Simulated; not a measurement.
# Charge state +2 of Si_C in SiC (F-43m)

Wanted: the geometry of Si_C at charge +2 in SiC (F-43m), and the states that it brings. We take a cell of 54 host atoms with 1 C taken out and 1 Si put in.

Calculated with an electronic-structure code; plane-wave PAW DFT, r2SCAN; relaxation and single points of a defect supercell at fixed charge in a uniform background.

### 1. The starting structure

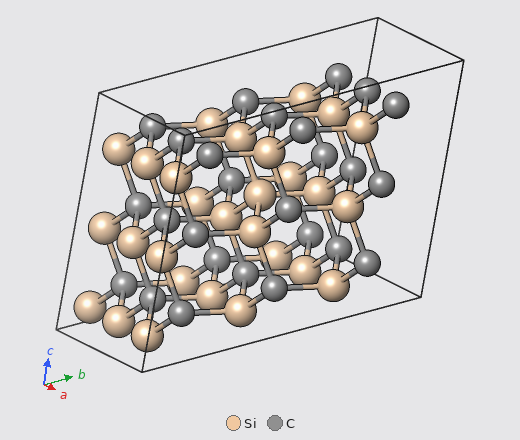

The starting structure, seen slightly off an axis (silicon light orange, carbon grey).

The cell holds 54 atoms: 28 Si and 26 C. Its edges and angles: a = 9.242 Å, b = 9.242 Å, c = 9.242 Å, α = 60.0°, β = 60.0°, γ = 60.0°. It derives from SiC (space group F-43m). Nearest the centre at fractional (0.417, 0.417, 0.417): Si28 at 0.00 Å, Si29 at 1.89 Å, Si45 at 1.89 Å, Si33 at 1.89 Å, Si27 at 1.89 Å, C46 at 3.08 Å, C34 at 3.08 Å, C30 at 3.08 Å. The cell carries charge +2.

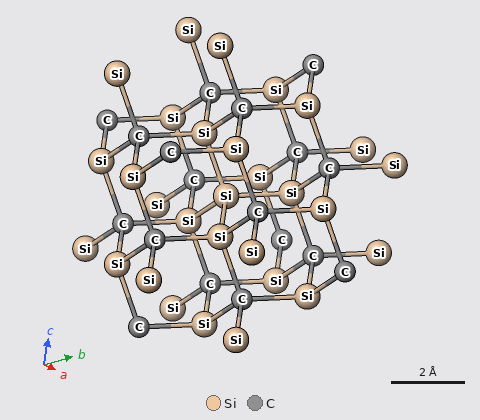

The atoms within 5 Å of the centre.

Screening for the image-charge correction: ε∞ = 7.01, ε0 = 10.34, computed on the host (DFPT, PBEsol, on the LDA cell), and a cell off the functional's own equilibrium shifts the ionic part.

The cell's shortest repeat is 9.2 Å.

Spin is on, and the cell's moment is fixed at 2 μB.

### 2. Relaxing the atoms, r2SCAN

Each atom starts 0.05 Å or so off its site in a random direction: a symmetric start keeps its symmetry, and would miss off-centre moves and Jahn–Teller distortions. Forces are taken on a 2×2×2 shifted mesh. The cell holds 2 electrons fewer than the neutral one, with a uniform background that keeps it neutral on the whole. The moment is locked at 2 μB to get this spin state; other moments, where tried, are runs of their own.

Contents of qp2_M2.relax/input.yaml:

```yaml
crystal:
  lattice:
    - [0.0, 6.53484224, 6.53484224]
    - [6.53484224, 0.0, 6.53484224]
    - [6.53484224, 6.53484224, 0.0]
  atoms:
    - { symbol: Si, position: [0.0, 0.0, 0.0] }
    - { symbol: C, position: [0.08333333, 0.08333333, 0.08333333] }
    - { symbol: Si, position: [0.0, 0.0, 0.33333333] }
    - { symbol: C, position: [0.08333333, 0.08333333, 0.41666667] }
    - { symbol: Si, position: [0.0, 0.0, 0.66666667] }
    - { symbol: C, position: [0.08333333, 0.08333333, 0.75] }
    - { symbol: Si, position: [0.0, 0.33333333, 0.0] }
    - { symbol: C, position: [0.08333333, 0.41666667, 0.08333333] }
    - { symbol: Si, position: [0.0, 0.33333333, 0.33333333] }
    - { symbol: C, position: [0.08333333, 0.41666667, 0.41666667] }
    - { symbol: Si, position: [0.0, 0.33333333, 0.66666667] }
    - { symbol: C, position: [0.08333333, 0.41666667, 0.75] }
    - { symbol: Si, position: [0.0, 0.66666667, 0.0] }
    - { symbol: C, position: [0.08333333, 0.75, 0.08333333] }
    - { symbol: Si, position: [0.0, 0.66666667, 0.33333333] }
    - { symbol: C, position: [0.08333333, 0.75, 0.41666667] }
    - { symbol: Si, position: [0.0, 0.66666667, 0.66666667] }
    - { symbol: C, position: [0.08333333, 0.75, 0.75] }
    - { symbol: Si, position: [0.33333333, 0.0, 0.0] }
    - { symbol: C, position: [0.41666667, 0.08333333, 0.08333333] }
    - { symbol: Si, position: [0.33333333, 0.0, 0.33333333] }
    - { symbol: C, position: [0.41666667, 0.08333333, 0.41666667] }
    - { symbol: Si, position: [0.33333333, 0.0, 0.66666667] }
    - { symbol: C, position: [0.41666667, 0.08333333, 0.75] }
    - { symbol: Si, position: [0.33333333, 0.33333333, 0.0] }
    - { symbol: C, position: [0.41666667, 0.41666667, 0.08333333] }
    - { symbol: Si, position: [0.33333333, 0.33333333, 0.33333333] }
    - { symbol: Si, position: [0.41666667, 0.41666667, 0.41666667] }
    - { symbol: Si, position: [0.33333333, 0.33333333, 0.66666667] }
    - { symbol: C, position: [0.41666667, 0.41666667, 0.75] }
    - { symbol: Si, position: [0.33333333, 0.66666667, 0.0] }
    - { symbol: C, position: [0.41666667, 0.75, 0.08333333] }
    - { symbol: Si, position: [0.33333333, 0.66666667, 0.33333333] }
    - { symbol: C, position: [0.41666667, 0.75, 0.41666667] }
    - { symbol: Si, position: [0.33333333, 0.66666667, 0.66666667] }
    - { symbol: C, position: [0.41666667, 0.75, 0.75] }
    - { symbol: Si, position: [0.66666667, 0.0, 0.0] }
    - { symbol: C, position: [0.75, 0.08333333, 0.08333333] }
    - { symbol: Si, position: [0.66666667, 0.0, 0.33333333] }
    - { symbol: C, position: [0.75, 0.08333333, 0.41666667] }
    - { symbol: Si, position: [0.66666667, 0.0, 0.66666667] }
    - { symbol: C, position: [0.75, 0.08333333, 0.75] }
    - { symbol: Si, position: [0.66666667, 0.33333333, 0.0] }
    - { symbol: C, position: [0.75, 0.41666667, 0.08333333] }
    - { symbol: Si, position: [0.66666667, 0.33333333, 0.33333333] }
    - { symbol: C, position: [0.75, 0.41666667, 0.41666667] }
    - { symbol: Si, position: [0.66666667, 0.33333333, 0.66666667] }
    - { symbol: C, position: [0.75, 0.41666667, 0.75] }
    - { symbol: Si, position: [0.66666667, 0.66666667, 0.0] }
    - { symbol: C, position: [0.75, 0.75, 0.08333333] }
    - { symbol: Si, position: [0.66666667, 0.66666667, 0.33333333] }
    - { symbol: C, position: [0.75, 0.75, 0.41666667] }
    - { symbol: Si, position: [0.66666667, 0.66666667, 0.66666667] }
    - { symbol: C, position: [0.75, 0.75, 0.75] }
  host:
    repeats: [3, 3, 3]
    atoms:
      - { symbol: Si, position: [0.0, 0.0, 0.0] }
      - { symbol: C, position: [0.25, 0.25, 0.25] }
total_charge: 2
basis:
  ecutwfc: 500
  xc_grid: 2
hamiltonian:
  xc: r2scan
kpoints:
  mp_grid: { grid: [2, 2, 2], shift: [0.5, 0.5, 0.5] }
magnetization:
  spin_polarized: true
  initial_magnetization: 2
  spin_locking: { lock_magnetization: hard }
scf:
  occupations: { method: fixed }
  max_iter: 100
output:
  forces: true
  charged_corrections:
    epsilon: 7.01
    static_epsilon: 10.34
    defect_position: [0.416667, 0.416667, 0.416667]
relax:
  f_tol: 0.02
  max_steps: 80
  random_displacement: { amplitude: 0.05, seed: 5669 }
checkpoint:
  write: "../qp2_M2.relax.run"
  compress: false
  write_wavefunctions: true
  write_every: 100000
```

Started as:

```
dft run input.yaml --threads 4 --pin off --max-ram 7536MiB --backend cpu --events-out ev --progress --plain --runs-dir out
```

Numbers of over 12 decimals in the logs are rounded to 6 here.

What it wrote:

```text
[... repeated set-up lines and file paths are left out, and long positions are rounded to six places ...]
Warning: This run holds its total moment fixed (magnetization.spin_locking.lock_magnetization: hard) and mixes its density by anderson or broyden (scf.mixing.algorithm, typed or taken by auto). [...]
Engine: dft, aarch64-unknown-linux-gnu
Pseudopotentials: kind: paw
Pseudopotential: Si, paw, valence charge 4, recommended cutoff 500 eV (meta_gga), Si.paw
Pseudopotential: C, paw, valence charge 4, recommended cutoff 500 eV (meta_gga), C.paw
Functional definition: r2SCAN
  parameter k0 = 0.174
  parameter k1 = 0.065
  parameter a1 = 4.9479
  exchange = r2scan_x(k0 = k0, k1 = k1, a1 = a1)
  correlation = r2scan_c
Crystal: 54 atoms, lattice volume = 558.130 Å³
Basis set: ecut = 500 eV, 14163 PW (Γ), exchange–correlation on 144×144×144 points (8 copies of the dense FFT grid, shifted against one another)
Bands: 162, of which v1, the nominal top of the filled ones, is band 107 counted from 1 (106 counted from 0)
Symmetry: 1 space group operations
k-points: 4 of 8 (time reversal used)
Non-local potential: Si, projectors of the file, l = 0: 2, l = 1: 2, l = 2: 2
Non-local potential: C, projectors of the file, l = 0: 2, l = 1: 2, l = 2: 1
PAW form: soft (Blöchl's): semilocal exchange-correlation on the pseudo side does not see the compensation charge
PAW frozen core: Si, regenerated for the run's functional (the file was generated under x = pbe(κ = 0.804, μ = 0.219515), c = pbe(β = 0.066725))
PAW frozen core: C, regenerated for the run's functional (the file was generated under x = pbe(κ = 0.804, μ = 0.219515), c = pbe(β = 0.066725))
PAW one-centre angular grid: Si, 302 points (default); XC on 160 Gauss nodes
PAW one-centre angular grid: C, 302 points (default); XC on 239 of its mesh's 2573 points in the sphere
Initial density: superposition of atomic densities (chi_scale 0.1, normalization cell)
Starting moments: Σ|m| = 2 μB on 54 of 54 sites
Initial wavefunctions: pseudopotential atomic-orbital guess
Functional: x = r2scan, c = r2scan; τ floored in thin density (d = 2e-4 eV/Å³)
SCF iter   1: F=—  HF=-24497.221616 eV  |F-HF|=—  |Δ(HF+E_count)|=         —  Δρ=7.42e-2 (↑7.42e-2 ↓7.15e-2)  dr2=1.46e2  dr2_τ=3.80e0  dr2_m=4.30e-2  M=2.000 μB ∫|m|=2.001 μB  β_m=1.20  ethr=3.10e-3  ⟨swp⟩=5.0  Hψ=4526  notcnv=0  defer=416
preconditioner: auto → Resta (q_TF=auto, 2.325 Å⁻¹)  ε∞=3.9  [insulator: Δε(μ)=0.047 eV  Ē_g=13.392 eV  n_scr=112 (ndim 8)  ℏωp=23.0 eV  f_vac=0.000  ε∞_Penn≈3.9]
spin=Collinear: Resta preconditioning applied to the charge; magnetization (m = ρ↑ − ρ↓) channel mixes plain (no charge-response kernel on spin).
SCF iter   2: F=—  HF=-24470.156483 eV  |F-HF|=—  |Δ(HF+E_count)|=    2.71e1  Δρ=4.27e-2 (↑4.27e-2 ↓4.19e-2)  dr2=4.78e1  dr2_τ=3.35e-1  dr2_m=1.21e-2  M=2.000 μB ∫|m|=2.182 μB  β_m=1.20  ethr=3.10e-3  ⟨swp⟩=3.0  Hψ=2264  notcnv=0  defer=424  κ⁻¹=1.0e0(r=1)
SCF iter   3: F=—  HF=-24461.255862 eV  |F-HF|=—  |Δ(HF+E_count)|=    8.90e0  Δρ=1.64e-2 (↑1.64e-2 ↓1.64e-2)  dr2=4.85e0  dr2_τ=1.71e-2  dr2_m=5.42e-3  M=2.000 μB ∫|m|=2.337 μB  β_m=1.20  ethr=3.10e-3  ⟨swp⟩=3.0  Hψ=1805  notcnv=0  defer=423  κ⁻¹=7.7e-2(r=2)
SCF iter   4: F=—  HF=-24461.530151 eV  |F-HF|=—  |Δ(HF+E_count)|=   2.74e-1  Δρ=1.04e-2 (↑1.04e-2 ↓1.03e-2)  dr2=1.48e0  dr2_τ=7.81e-3  dr2_m=6.15e-4  M=2.000 μB ∫|m|=2.266 μB  β_m=1.20  ethr=2.27e-3  ⟨swp⟩=3.0  Hψ=2060  notcnv=0  defer=419  κ⁻¹=6.4e-3(r=3)
SCF iter   5: F=—  HF=-24461.734252 eV  |F-HF|=—  |Δ(HF+E_count)|=   2.04e-1  Δρ=3.12e-3 (↑3.00e-3 ↓3.12e-3)  dr2=1.70e-1  dr2_τ=1.06e-3  dr2_m=4.61e-4  M=2.000 μB ∫|m|=2.193 μB  β_m=1.20  ethr=6.91e-4  ⟨swp⟩=2.9  Hψ=1489  notcnv=0  defer=424  κ⁻¹=5.8e-4(r=4)
SCF iter   6: F=—  HF=-24461.756369 eV  |F-HF|=—  |Δ(HF+E_count)|=   2.21e-2  Δρ=9.62e-4 (↑9.62e-4 ↓8.64e-4)  dr2=1.49e-2  dr2_τ=1.33e-4  dr2_m=7.12e-4  M=2.000 μB ∫|m|=2.211 μB  β_m=1.20  ethr=7.94e-5  ⟨swp⟩=3.0  Hψ=1672  notcnv=0  defer=424  κ⁻¹=1.4e-4(r=5)
SCF iter   7: F=—  HF=-24461.759996 eV  |F-HF|=—  |Δ(HF+E_count)|=   3.63e-3  Δρ=5.20e-4 (↑4.95e-4 ↓5.20e-4)  dr2=4.36e-3  dr2_τ=3.17e-5  dr2_m=5.74e-5  M=2.000 μB ∫|m|=2.213 μB  β_m=1.20  ethr=6.96e-6  ⟨swp⟩=2.2  Hψ=1577  notcnv=0  defer=424  κ⁻¹=3.6e-5(r=6)
SCF iter   8: F=—  HF=-24461.760093 eV  |F-HF|=—  |Δ(HF+E_count)|=   9.75e-5  Δρ=3.05e-4 (↑2.73e-4 ↓3.05e-4)  dr2=9.74e-4  dr2_τ=1.13e-5  dr2_m=2.59e-5  M=2.000 μB ∫|m|=2.212 μB  β_m=1.20  ethr=2.04e-6  ⟨swp⟩=2.0  Hψ=1973  notcnv=0  defer=424  κ⁻¹=5.3e-6(r=7)
SCF iter   9: F=—  HF=-24461.760385 eV  |F-HF|=—  |Δ(HF+E_count)|=   2.92e-4  Δρ=1.09e-4 (↑1.07e-4 ↓1.09e-4)  dr2=1.74e-4  dr2_τ=1.45e-6  dr2_m=2.12e-6  M=2.000 μB ∫|m|=2.215 μB  β_m=1.20  ethr=4.55e-7  ⟨swp⟩=2.0  Hψ=1636  notcnv=0  defer=424  κ⁻¹=1.5e-6(r=8)
SCF iter  10: F=—  HF=-24461.760456 eV  |F-HF|=—  |Δ(HF+E_count)|=   7.03e-5  Δρ=4.93e-5 (↑4.47e-5 ↓4.93e-5)  dr2=4.46e-5  dr2_τ=3.68e-7  dr2_m=2.15e-6  M=2.000 μB ∫|m|=2.214 μB  β_m=1.20  ethr=8.12e-8  ⟨swp⟩=2.0  Hψ=1755  notcnv=0  defer=424  κ⁻¹=8.5e-7(r=8)
[...]
relax step   5: F+E_penalty+E_count = -24468.52450043 eV  Δ(F+E_penalty+E_count) = +1.484e-3 eV  max|allowed force component| = 1.086e-1 eV/Å  Δτ_max = 0.0138 Å  (8 SCF iters, rejected (line search))
[...]
relax step   6: F+E_penalty+E_count = -24468.52693875 eV  Δ(F+E_penalty+E_count) = -9.547e-4 eV  max|allowed force component| = 1.732e-2 eV/Å  Δτ_max = 0.0065 Å  (8 SCF iters, accepted)
NSCF: frozen V_eff on 4 k-points
the band table was solved once a step of the walk had ended and its energy, with any forces and stress, was formed, with the checks that follow a solve (7424 applications of the Hamiltonian). They found nothing against the state; [...]
iter 1 solved again at ethr=5.03e-12 eV; its pass at ethr=3.10e-3 eV (dr2=1.08e-8 eV) is discarded
SCF iter   1: F=—  HF=-24468.526939 eV  |F-HF|=—  |Δ(HF+E_count)|=         —  Δρ=7.96e-7 (↑7.88e-7 ↓7.96e-7)  dr2=1.07e-8  dr2_τ=8.35e-11  dr2_m=1.63e-10  M=2.000 μB ∫|m|=2.134 μB  β_m=1.20  ethr=5.03e-12  ⟨swp⟩=1.0  Hψ=3624  notcnv=0
SCF iter   2: F=-24468.526939 eV  HF=-24468.526939 eV  |F-HF|=3.30e-9  |Δ(HF+E_count)|=   3.17e-9  Δρ=5.79e-7 (↑5.77e-7 ↓5.79e-7)  dr2=5.53e-9  dr2_τ=2.89e-11  dr2_m=8.75e-12  M=2.000 μB ∫|m|=2.134 μB  ethr=5.02e-12  ⟨swp⟩=2.0  Hψ=2184  notcnv=0
SCF 7 converged in 2 iterations: F = -24468.526939 eV  dr2 = 5.53e-9
NSCF: frozen V_eff on 4 k-points
the band table was solved once a step of the walk had ended and its energy, with any forces and stress, was formed, with the checks that follow a solve (4680 applications of the Hamiltonian). They found nothing against the state; [...]
SCF converged after 2 iterations
Stability not checked: this state was not tested for a lower state beside it, because the mixer in use, unlike msr1, does not test its closes by its own steps (another_mixer; see scf.mixing.algorithm and scf.lower_state_search)
Magnetization: 2.0000 μB (108.0000 up, 106.0000 down)
Absolute magnetization: 2.1363 μB (∫|ρ↑−ρ↓|, with the PAW one-centre terms)
Spin contamination: 0.0056 ħ² per cell (⟨S²⟩ above its minimum at these occupations)
Per-site moments (μB) at R_I (Å): [(0.000332282, 0.776784), (0.00690593, 0.775724), (0.00791228, 0.770889), [... 51 left out ...]
Free energy (F): -24468.526939 eV
Harris-Foulkes:  -24468.526939 eV  (|F-HF|=3.30e-9)
Internal energy: -24468.526939 eV  (E = F + TS)
E sigma→0 (E₀):  -24468.526939 eV
Fermi energy:    9.766749 (↑ 9.766749, ↓ 9.696783) eV
--- Per-component energies (eV) ---
  E_band       = 707.725875
  E_kinetic    = 3608.262441
  E_local      = -2749.947592  (includes V_loc(G=0)·N_el)
  E_nonlocal   = 1362.258692
  E_hartree    = 874.064222
  E_xc         = -2725.911171
  E_vxc        = -3166.558696  (∫ρ·V_xc dr)
  E_paw        = -17166.541443  (= ΣΔE_a)
  E_vpaw       = -242.300758  (= ΣTr[D̂ρ^β])
  E_aug_tail   = 0.000223  (compensation charges beyond the density's cutoff)
  E_vtau       = 147.883166  (kinetic-family band-sum trace: ∫τ·v_τ [+ j·A + Jᵃ·Aᵃ] dr)
  E_ewald      = -7667.928070
  E_core_change = -2.784241  (= ΣΔE_core)
  E_smearing   = -0.000000  (= −TS)
  E_closure    = -0.000000  (closes the sum)
  E_deformation_potential = 36.644576  (in the stress; not in F)
  Σ components = -24468.526939   (vs F -24468.526939, Δ=0.00e0)
--- Forces (eV/Å), atoms counted from 1 ---
  atom   1  Si     0.00301400    -0.00333997    -0.00288494
  atom   2  C      0.00243904     0.00394373     0.00160219
  [... 23 atoms left out ...]
  atom  26  C      0.00471310     0.00223238    -0.00493871
  atom  27  Si     0.00273312     0.00536038     0.00673909
  atom  28  Si    -0.00342022     0.00206539     0.00361534
  atom  29  Si    -0.00790663    -0.00486757     0.00076593
  atom  30  C     -0.00250303    -0.00418552    -0.00295351
  [... 1 atom left out ...]
  atom  32  C      0.00318285     0.00122962    -0.00254021
  atom  33  Si    -0.01572173     0.00755853    -0.01098692
  atom  34  C     -0.00028690    -0.00039232    -0.00187069
  [... 10 atoms left out ...]
  atom  45  Si     0.00417585    -0.00936696    -0.01077129
  atom  46  C     -0.00447715    -0.00278481    -0.00272531
  [... 8 atoms left out ...]
  max |Σ_I F_I| component: 8.17e-4 eV/Å
--- Charged-cell corrections in eV (Makov–Payne, q = +2.000 e, ε = 10.340) ---
  F (periodic)     = -24468.526939  (uncorrected; the corrections below are reported, never added to it)
  E_corr1          = +0.977063  (monopole, q²α_M/2εL)
  F Makov-Payne    = -24467.549876  (F + E_corr1; no measured alignment; for a localised charge, not one spread in a band: unchecked)
  no potential alignment in this run, which stands beside a crystal: run the host's input off dft write-host-input, and read the two finished runs by dft place-levels (neither reads a slab, a wire or a sheet, whose cell leaves a vacuum)
--- Band table (eV; the first three rows and the last of 8) ---
  k-point 0 ↑: bands = ["-6.6050", "-5.5271", "-4.9133", "-4.9124", [... 154 left out ...] "17.9813", "18.2351", "18.3849", "18.4636"]
  k-point 1 ↑: bands = ["-6.2494", "-5.8693", "-5.5009", "-5.2208", [... 154 left out ...] "18.2089", "18.2122", "18.2993", "18.3458"]
  [... further k-points left out ...]
--- Relaxed structure (6 steps of the walk, 5 accepted, 0 SCFs on fresh bases) ---
  F+E_penalty+E_count = -24468.52693875 eV   max|allowed force component| = 1.732e-2 eV/Å
  atoms:
    - { symbol: Si, position: [-0.000126, -0.000848, 2.722312350263525e-5] }
    - { symbol: C, position: [0.083457, 0.082764, 0.083637] }
    [... 23 atoms left out ...]
    - { symbol: C, position: [0.417939, 0.417230, 0.078317] }
    - { symbol: Si, position: [0.319999, 0.319290, 0.320201] }
    - { symbol: Si, position: [0.416571, 0.416000, 0.416800] }
    - { symbol: Si, position: [0.320357, 0.319658, 0.706183] }
    - { symbol: C, position: [0.417847, 0.417139, 0.753523] }
    [... 1 atom left out ...]
    - { symbol: C, position: [0.417970, 0.752641, 0.078045] }
    - { symbol: Si, position: [0.320319, 0.705410, 0.320515] }
    - { symbol: C, position: [0.417836, 0.752649, 0.418015] }
    [... 10 atoms left out ...]
    - { symbol: Si, position: [0.706004, 0.319656, 0.320543] }
    - { symbol: C, position: [0.753345, 0.417142, 0.418022] }
    [... 8 atoms left out ...]
```

Run time: 6.2 min. Hardware: 4 threads of Arm Neoverse V1, shared host; peak memory 3.3 GiB; 24 min of CPU time.

Relaxation path:

```csv
step,energy less that of the first step (eV),largest force component (eV/Å)
1,0.0000,6.7989
2,-5.7140,1.9878
3,-6.7317,0.3878
4,-6.7655,0.0635
5,-6.7640,0.1086
6,-6.7665,0.0173
```

Relaxation step 5 was tried and not accepted.

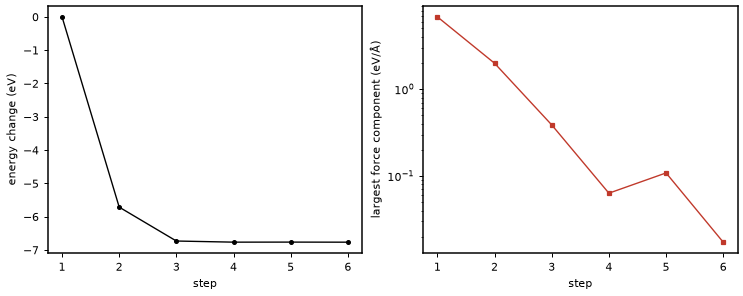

Energy and largest force along the relaxation.

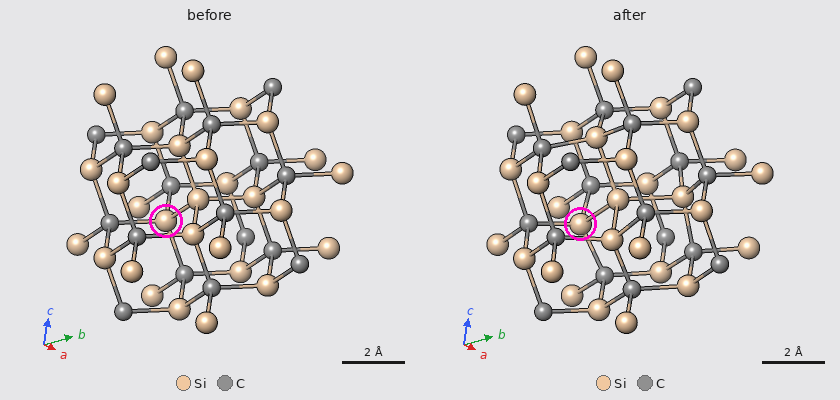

Before and after: the atoms that start within 5 Å of the centre. Si27, which moves most, is ringed if it is among them.

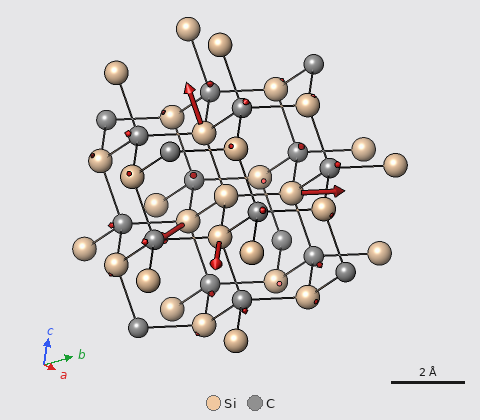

Displacements in the relaxation from the typed sites near the centre, exaggerated, the mean shift taken out; the longest in the cell stands for 0.30 Å.

The atoms that moved most (Å, from the sites as typed, ahead of the random displacement, the mean shift of all atoms taken out):

```csv
atom,dx,dy,dz,length
Si27,-0.176,-0.176,-0.176,0.304
Si33,0.171,-0.171,0.171,0.297
Si45,-0.171,0.171,0.171,0.296
Si29,0.171,0.171,-0.171,0.296
C24,-0.015,0.029,-0.029,0.044
C40,-0.029,0.029,-0.015,0.044
C12,0.029,-0.015,-0.029,0.044
C44,-0.029,-0.015,0.029,0.044
```

The largest force component ends at 0.0173 eV/Å, within the tolerance of 0.02 eV/Å. The energy fell by 6.77 eV, counted from the randomly displaced start.

Neighbours of Si28 at the end:

```csv
atom,distance (Å)
Si29,2.184
Si33,2.184
Si45,2.184
Si27,2.187
C10,3.116
C26,3.116
C22,3.117
C16,3.121
C32,3.121
C12,3.121
C44,3.122
C24,3.122
C40,3.122
C34,3.123
C30,3.123
C46,3.123
```

(Part 1 of 2 ends here.)

[Logs are printed without paths, hosts, clocks, repeated set-up lines and the standing remarks that a program may print on its own settings, such as how far it seeks lower states.]

[Hosts, paths, dates, database ids (printed as entryN), source tags and the programs' standing remarks are cut or masked in the printed files.]

[A defect's name tells the site on which it was built; relaxed atoms can leave that site.]

[For some hosts the program warned that the k-mesh of the response run may be too coarse for force constants and the static dielectric constant; such warnings are not shown here.]
